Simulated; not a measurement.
# 1T-TaSe₂ monolayer: simulated valence spectra at two photon energies

1T-TaSe₂ monolayer; a = 3.493 Å in the plane. Computed with PBEsol (a plane-wave cutoff of 420 eV and 12 × 12 × 1 k-points). Each shell's density of states is weighted with its atomic cross section and broadened (Gaussian of 0.35 eV, Lorentzian of 0.2 eV growing by 0.05 eV per eV of depth). Atoms further below the surface count less.

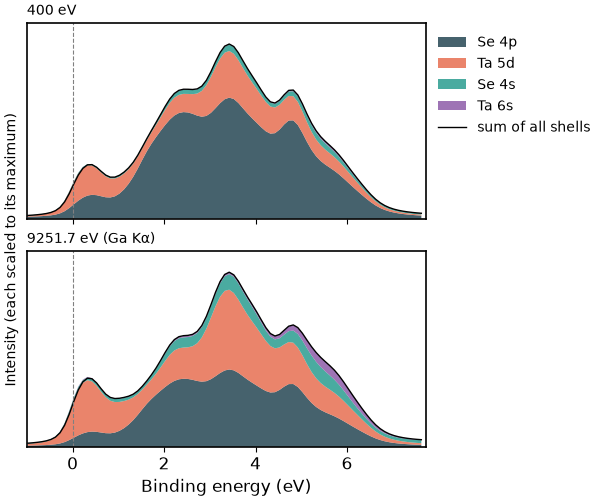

At 400 eV the plotted intensity is mostly Se 4p (72 %) with Ta 5d (24 %). At 9251.7 eV the plotted intensity is a mix of Se 4p (46 %) and Ta 5d (40 %). The share of Ta 5d grows the most on going to the higher photon energy. Between 400 and 9251.7 eV the cross section per electron falls by a factor of 1600 for Se 4p and of 590 for Ta 5d. Another strong line lies outside the plot: Se 4s at 13.2 eV.

Measured spectra hold satellites and a background too, and their peaks are shifted by self-energy effects. The run has no spin–orbit coupling, which matters for Ta. The real material distorts into a charge-density wave below some temperature, which this small cell can't hold.

The run (SCF, states at listed k-points, fields at the nuclei and DOS, PBEsol, spin-polarised, TaSe2, 3 atoms, k-mesh 12×12×1, cutoff 420 eV) took 18 s on 2 threads of Arm Neoverse V2, shared host.
